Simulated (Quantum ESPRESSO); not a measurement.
# Bilayer BN: surface electronic structure, part 4 of 6

Wanted: the bands by layer, the work function or ionisation potential, and valence spectra of bilayer BN.

Quantum ESPRESSO 7.5; DFT, PBEsol, plane waves, ultrasoft GBRV pseudopotentials, scalar-relativistic.

So far, gap on the k-mesh (eV): step 2 (the crystal that the slab is cut from: self-consistent run) 4.19.

## Step 5: Relaxing the atoms

System of this step: BN. The cell holds 4 atoms: 2 N and 2 B. Its edges and angles: a = 2.498 Å, b = 2.498 Å, c = 18.318 Å, α = 90.0°, β = 90.0°, γ = 120.0°. It derives from BN. How the cell was made: sheets cut from a layered crystal; 2 sheets. Regions: L1, 2 atoms (1 B and 1 N); L2, 2 atoms (1 B and 1 N). Vacuum lies along c.

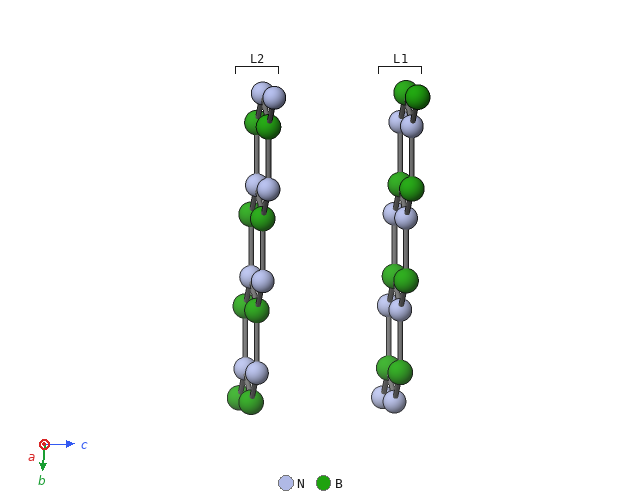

The cell of this step (nitrogen light blue, boron green). 2×4×1 cells are drawn.

The cut or typed positions aren't at rest, and spectra shift with geometry, so the relaxation comes first. A dispersion term is on, which sets the spacing of the sheets.

relax.in

```
&control
  calculation = 'relax'
  prefix = 'pes'
  outdir = './tmp'
  pseudo_dir = './pp'
  tprnfor = .true.
  nstep = 45
  forc_conv_thr = 0.00117
/
&system
  ibrav = 0
  nat = 4
  ntyp = 2
  ecutwfc = 40.0
  ecutrho = 200.0
  occupations = 'smearing'
  nbnd = 16
  smearing = 'fd'
  degauss = 0.00147
  vdw_corr = 'dft-d3'
  dftd3_version = 4
/
&electrons
  conv_thr = 2.4e-08
  mixing_beta = 0.3
  electron_maxstep = 120
  mixing_mode = 'local-TF'
/
&ions
/
ATOMIC_SPECIES
N 14.0070 n_pbesol_v1.2.uspp.F.UPF
B 10.8100 b_pbesol_v1.4.uspp.F.UPF
CELL_PARAMETERS angstrom
 2.498240000 0.000000000 0.000000000
 -1.249120000 2.163539305 0.000000000
 0.000000000 0.000000000 18.317850000
ATOMIC_POSITIONS crystal
N 0.333333333 0.666666667 0.590563303
B 0.666666667 0.333333333 0.590563303
N 0.666666667 0.333333333 0.409436697
B 0.333333333 0.666666667 0.409436697
K_POINTS automatic
12 12 1 0 0 0
```

Started as:

```
$ OMP_NUM_THREADS=1 mpirun -n 4 pw.x -nk 4 -in relax.in > relax.out
```

The log of the run:

```text
[banner, memory and clock lines left out]
Program PWSCF v.7.5 starts

          URL

     Message from routine setup:
     using ibrav=0 with symmetry is DISCOURAGED, use correct ibrav instead

     G-vector sticks info

     bravais-lattice index     =            0
     lattice parameter (alat)  =       4.7210  a.u.
     unit-cell volume          =     668.1440 (a.u.)^3
     number of atoms/cell      =            4
     number of atomic types    =            2
     number of electrons       =        16.00
     number of Kohn-Sham states=           16
     kinetic-energy cutoff     =      40.0000  Ry
     charge density cutoff     =     200.0000  Ry
     scf convergence threshold =      2.4E-08
     mixing beta               =       0.3000
     number of iterations used =            8  local-TF  mixing
     energy convergence thresh.=      1.0E-04
     force convergence thresh. =      1.2E-03
     Exchange-correlation= SLA  PW   PSX  PSC
                           (   1   4  10   8   0   0   0)
     nstep                     =           45

     celldm(1)=   4.720989  celldm(2)=   0.000000  celldm(3)=   0.000000
     celldm(4)=   0.000000  celldm(5)=   0.000000  celldm(6)=   0.000000

     crystal axes: (cart. coord. in units of alat)
               a(1) = (   1.000000   0.000000   0.000000 )
               a(2) = (  -0.500000   0.866025   0.000000 )
               a(3) = (   0.000000   0.000000   7.332302 )

     reciprocal axes: (cart. coord. in units 2 pi/alat)
               b(1) = (  1.000000  0.577350 -0.000000 )
               b(2) = (  0.000000  1.154701  0.000000 )
               b(3) = (  0.000000 -0.000000  0.136383 )

     PseudoPot. # 1 for N  read from file:
     ./pp/n_pbesol_v1.2.uspp.F.UPF
     Pseudo is Ultrasoft + core correction, Zval =  5.0
     Generated by new atomic code, or converted to UPF format
     Using radial grid of  729 points,  4 beta functions with:
                l(1) =   0
                l(2) =   0
                l(3) =   1
                l(4) =   1
     Q(r) pseudized with  8 coefficients,  rinner =    0.900   0.900   0.900

     PseudoPot. # 2 for B  read from file:
     ./pp/b_pbesol_v1.4.uspp.F.UPF
     Pseudo is Ultrasoft + core correction, Zval =  3.0
     Generated by new atomic code, or converted to UPF format
     Using radial grid of  781 points,  4 beta functions with:
                l(1) =   0
                l(2) =   0
                l(3) =   1
                l(4) =   1
     Q(r) pseudized with  8 coefficients,  rinner =    1.100   1.100   1.100

     atomic species   valence    mass     pseudopotential
     N                 5.00    14.00700     N ( 1.00)
     B                 3.00    10.81000     B ( 1.00)

     12 Sym. Ops., with inversion, found

   Cartesian axes

     site n.     atom                  positions (alat units)
         1        N      tau(   1) = (  -0.0000000   0.5773503   4.3301885  )
         2        B      tau(   2) = (   0.5000000   0.2886751   4.3301885  )
         3        N      tau(   3) = (   0.5000000   0.2886751   3.0021135  )
         4        B      tau(   4) = (  -0.0000000   0.5773503   3.0021135  )

     DFT-D3 Dispersion Correction (3-body terms):
       Reference C6 values for interpolation:

         atom   Coordination number   C6
         B          0.000           214.36
         B          0.971           150.74
         B          1.944           106.23
         B          2.913            62.89
         B          4.586            56.06
         N          0.000            50.54
         N          0.994            44.25
         N          2.014            39.35
         N          2.990            31.16

       Values used:

         atom   Coordination number  R0_AB[au]  C6      C8
         N          3.144            2.478     31.21    688.61
         B          3.353            3.039     62.88   2505.54
         N          3.144            2.478     31.21    688.61
         B          3.353            3.039     62.88   2505.54

         Molecular C6 ( Ry / a.u.^6 ) =       724.19

     number of k points=    19  Fermi-Dirac smearing, width (Ry)=  0.0015
                       cart. coord. in units 2pi/alat
        k(    1) = (   0.0000000   0.0000000   0.0000000), wk =   0.0138889
        k(    2) = (   0.0000000   0.0962250   0.0000000), wk =   0.0833333
        k(    3) = (   0.0000000   0.1924501   0.0000000), wk =   0.0833333
        k(    4) = (   0.0000000   0.2886751   0.0000000), wk =   0.0833333
        k(    5) = (   0.0000000   0.3849002   0.0000000), wk =   0.0833333
        k(    6) = (   0.0000000   0.4811252   0.0000000), wk =   0.0833333
        k(    7) = (   0.0000000  -0.5773503   0.0000000), wk =   0.0416667
        k(    8) = (   0.0833333   0.1443376   0.0000000), wk =   0.0833333
        k(    9) = (   0.0833333   0.2405626   0.0000000), wk =   0.1666667
        k(   10) = (   0.0833333   0.3367877   0.0000000), wk =   0.1666667
        k(   11) = (   0.0833333   0.4330127   0.0000000), wk =   0.1666667
        k(   12) = (   0.0833333   0.5292377   0.0000000), wk =   0.1666667
        k(   13) = (   0.1666667   0.2886751   0.0000000), wk =   0.0833333
        k(   14) = (   0.1666667   0.3849002   0.0000000), wk =   0.1666667
        k(   15) = (   0.1666667   0.4811252   0.0000000), wk =   0.1666667
        k(   16) = (   0.1666667   0.5773503   0.0000000), wk =   0.0833333
        k(   17) = (   0.2500000   0.4330127   0.0000000), wk =   0.0833333
        k(   18) = (   0.2500000   0.5292377   0.0000000), wk =   0.1666667
        k(   19) = (   0.3333333   0.5773503   0.0000000), wk =   0.0277778

     Dense  grid:    32039 G-vectors     FFT dimensions: (  24,  24, 160)

     Smooth grid:    22951 G-vectors     FFT dimensions: (  20,  20, 144)

     Initial potential from superposition of free atoms

     starting charge      15.9994, renormalised to      16.0000

     negative rho (up, down):  3.506E-05 0.000E+00
     Starting wfcs are   16 randomized atomic wfcs

     per-process dynamical memory:    32.1 Mb

     Self-consistent Calculation

     iteration #  1     ecut=    40.00 Ry     beta= 0.30
     Davidson diagonalization with overlap
     ethr =  1.00E-02,  avg # of iterations =  7.6

     negative rho (up, down):  3.591E-08 0.000E+00

     total energy              =     -53.42728590 Ry
     estimated scf accuracy    <       0.76667396 Ry

     iteration #  2     ecut=    40.00 Ry     beta= 0.30
     Davidson diagonalization with overlap
     ethr =  4.79E-03,  avg # of iterations =  1.0

     total energy              =     -53.27705041 Ry
[...]
k = 0.0833 0.1443 0.0000 (  2845 PWs)   bands (ev):

   -19.3807 -19.2352  -7.3571  -6.3072  -4.8363  -4.8272  -4.1435  -4.1222
     3.4517   3.9865   4.4593   6.0046   6.0401   7.8985   9.0219   9.4632

          k = 0.0833 0.2406 0.0000 (  2847 PWs)   bands (ev):

[...]
k = 0.0833 0.3368 0.0000 (  2851 PWs)   bands (ev):

[...]
k = 0.0833 0.4330 0.0000 (  2860 PWs)   bands (ev):

[...]
k = 0.0833 0.5292 0.0000 (  2864 PWs)   bands (ev):

[...]
k = 0.1667 0.2887 0.0000 (  2857 PWs)   bands (ev):

[...]
k = 0.1667 0.3849 0.0000 (  2851 PWs)   bands (ev):

[...]
k = 0.1667 0.4811 0.0000 (  2854 PWs)   bands (ev):

[...]
k = 0.1667 0.5774 0.0000 (  2852 PWs)   bands (ev):

[...]
k = 0.2500 0.4330 0.0000 (  2849 PWs)   bands (ev):

[...]
the Fermi energy is     1.1699 ev

!    total energy              =     -53.30642906 Ry
     estimated scf accuracy    <       0.00000001 Ry
     smearing contrib. (-TS)   =       0.00000000 Ry
     internal energy E=F+TS    =     -53.30642906 Ry

     The total energy is F=E-TS. E is the sum of the following terms:
     one-electron contribution =    -454.75700003 Ry
     hartree contribution      =     231.68051456 Ry
     xc contribution           =     -16.77461644 Ry
     ewald contribution        =     186.56444359 Ry
     DFT-D3 Dispersion         =      -0.01977073 Ry

     convergence has been achieved in  15 iterations

     negative rho (up, down):  2.493E-04 0.000E+00

     Forces acting on atoms (cartesian axes, Ry/au):

     atom    1 type  1   force =     0.00000000    0.00000000    0.00141524
     atom    2 type  2   force =     0.00000000   -0.00000000   -0.00176040
     atom    3 type  1   force =     0.00000000    0.00000000   -0.00141524
     atom    4 type  2   force =    -0.00000000   -0.00000000    0.00176040

     Total force =     0.003194     Total SCF correction =     0.000025

     BFGS Geometry Optimization
     Energy error            =      1.0E-05 Ry
     Gradient error          =      1.8E-03 Ry/Bohr

     number of scf cycles    =   1
     number of bfgs steps    =   0

     energy             new  =     -53.3064290603 Ry

     new trust radius        =       0.0017603957 bohr
     new conv_thr            =       0.0000000240 Ry

ATOMIC_POSITIONS (crystal)
N                0.3333333330        0.6666666670        0.5906041874
B                0.6666666670        0.3333333330        0.5905124476
N                0.6666666670        0.3333333330        0.4093958126
B                0.3333333330        0.6666666670        0.4094875524

     XML data file
     NEW-OLD atomic charge density approx. for the potential

     negative rho (up, down):  2.501E-04 0.000E+00

     per-process dynamical memory:    35.8 Mb

     Self-consistent Calculation

     iteration #  1     ecut=    40.00 Ry     beta= 0.30
     Davidson diagonalization with overlap
     ethr =  1.00E-06,  avg # of iterations =  2.0

     Threshold (ethr) on eigenvalues was too large:
     Diagonalizing with lowered threshold

     Davidson diagonalization with overlap
     ethr =  7.86E-09,  avg # of iterations =  2.0

     negative rho (up, down):  2.523E-04 0.000E+00

     total energy              =     -53.30643656 Ry
     estimated scf accuracy    <       0.00000141 Ry

     iteration #  2     ecut=    40.00 Ry     beta= 0.30
     Davidson diagonalization with overlap
     ethr =  8.81E-09,  avg # of iterations =  1.0

     negative rho (up, down):  2.622E-04 0.000E+00

     total energy              =     -53.30643614 Ry
     estimated scf accuracy    <       0.00000096 Ry

     iteration #  3     ecut=    40.00 Ry     beta= 0.30
     Davidson diagonalization with overlap
     ethr =  6.01E-09,  avg # of iterations =  2.0

     negative rho (up, down):  2.603E-04 0.000E+00

     total energy              =     -53.30643629 Ry
     estimated scf accuracy    <       0.00000008 Ry

     iteration #  4     ecut=    40.00 Ry     beta= 0.30
     Davidson diagonalization with overlap
     ethr =  4.73E-10,  avg # of iterations =  1.0

     negative rho (up, down):  2.606E-04 0.000E+00

     total energy              =     -53.30643629 Ry
     estimated scf accuracy    <       0.00000004 Ry

     iteration #  5     ecut=    40.00 Ry     beta= 0.30
     Davidson diagonalization with overlap
     ethr =  2.58E-10,  avg # of iterations =  1.9

     negative rho (up, down):  2.490E-04 0.000E+00

     End of self-consistent calculation

[...]
k = 0.0000-0.5774 0.0000 (  2864 PWs)   bands (ev):

[...]
k = 0.0833 0.5292 0.0000 (  2864 PWs)   bands (ev):

[...]
k = 0.1667 0.2887 0.0000 (  2857 PWs)   bands (ev):

[...]
k = 0.1667 0.3849 0.0000 (  2851 PWs)   bands (ev):

[...]
k = 0.1667 0.4811 0.0000 (  2854 PWs)   bands (ev):

[...]
k = 0.1667 0.5774 0.0000 (  2852 PWs)   bands (ev):

   -16.3387 -16.3075 -10.6901 -10.6498  -7.5587  -7.5203  -2.8421  -2.4006
     2.5207   3.0309   9.4352   9.8782  10.6019  11.1062  11.1888  11.8562

          k = 0.2500 0.4330 0.0000 (  2849 PWs)   bands (ev):

   -16.7366 -16.6628  -9.6958  -9.6764  -7.9482  -7.9236  -3.5433  -2.8668
     3.5431   3.8420   8.4513   9.1579   9.6330  10.2689  11.0448  11.4742

          k = 0.2500 0.5292 0.0000 (  2846 PWs)   bands (ev):

   -16.1919 -16.1575 -10.2531 -10.2035  -8.5561  -8.5271  -2.5950  -2.2067
     2.7167   3.0008   9.6728  10.2005  10.7333  11.5319  11.6503  12.0794

          k = 0.3333 0.5774 0.0000 (  2853 PWs)   bands (ev):

   -15.9735 -15.9735 -10.0928 -10.0098  -9.1966  -9.1966  -2.0785  -2.0785
     2.6412   2.6412   9.1750  11.1615  11.3941  11.3941  12.3781  13.6680

     the Fermi energy is     1.1721 ev

!    total energy              =     -53.30643631 Ry
     estimated scf accuracy    <          6.4E-09 Ry
     smearing contrib. (-TS)   =       0.00000000 Ry
     internal energy E=F+TS    =     -53.30643631 Ry

     The total energy is F=E-TS. E is the sum of the following terms:
     one-electron contribution =    -454.72767788 Ry
     hartree contribution      =     231.66318284 Ry
     xc contribution           =     -16.77464059 Ry
     ewald contribution        =     186.55247136 Ry
     DFT-D3 Dispersion         =      -0.01977204 Ry

     convergence has been achieved in   5 iterations

     negative rho (up, down):  2.490E-04 0.000E+00

     Forces acting on atoms (cartesian axes, Ry/au):

     atom    1 type  1   force =    -0.00000000    0.00000000    0.00047856
     atom    2 type  2   force =     0.00000000    0.00000000   -0.00083948
     atom    3 type  1   force =     0.00000000    0.00000000   -0.00047856
     atom    4 type  2   force =     0.00000000    0.00000000    0.00083948

     Total force =     0.001367     Total SCF correction =     0.000063
     Energy error            =      7.3E-06 Ry
     Gradient error          =      8.4E-04 Ry/Bohr

     bfgs converged in   2 scf cycles and   1 bfgs steps
     (criteria: energy <  1.0E-04 Ry, force <  1.2E-03 Ry/Bohr)

     End of BFGS Geometry Optimization

     Final energy             =     -53.3064363104 Ry

     File ./tmp/pes.bfgs deleted, as requested
Begin final coordinates

ATOMIC_POSITIONS (crystal)
N                0.3333333330        0.6666666670        0.5906041874
B                0.6666666670        0.3333333330        0.5905124476
N                0.6666666670        0.3333333330        0.4093958126
B                0.3333333330        0.6666666670        0.4094875524
End final coordinates

     XML data file, charge density, pseudopotentials, collected wavefunctions

                                        0.00s GPU  (     492 calls)
```

The job ended after 24 s (4 MPI ranks of Intel Xeon at 2.50GHz (Skylake/Cascade Lake), shared host).

No atom moved by 0.005 Å in the relaxation.

Numbers from this step:

| Quantity | Value |
| --- | --- |
| free energy | -725.2710 eV |
| Fermi energy | 1.172 eV |
| gap on the k-mesh | 4.436 eV |

(Continued in part 5 of 6.)

[Logs are printed without paths, hosts, clocks, repeated set-up lines and the standing remarks that a program may print on its own settings, such as how far it seeks lower states.]

[Hosts, paths, dates, database ids (printed as entryN), source tags and the programs' standing remarks are cut or masked in the printed files.]

[Maps of the electrostatic potential energy from the unnamed code leave out the sawtooth potential of an applied field or a dipole correction, so their vacuum need not be flat; work functions include it.]
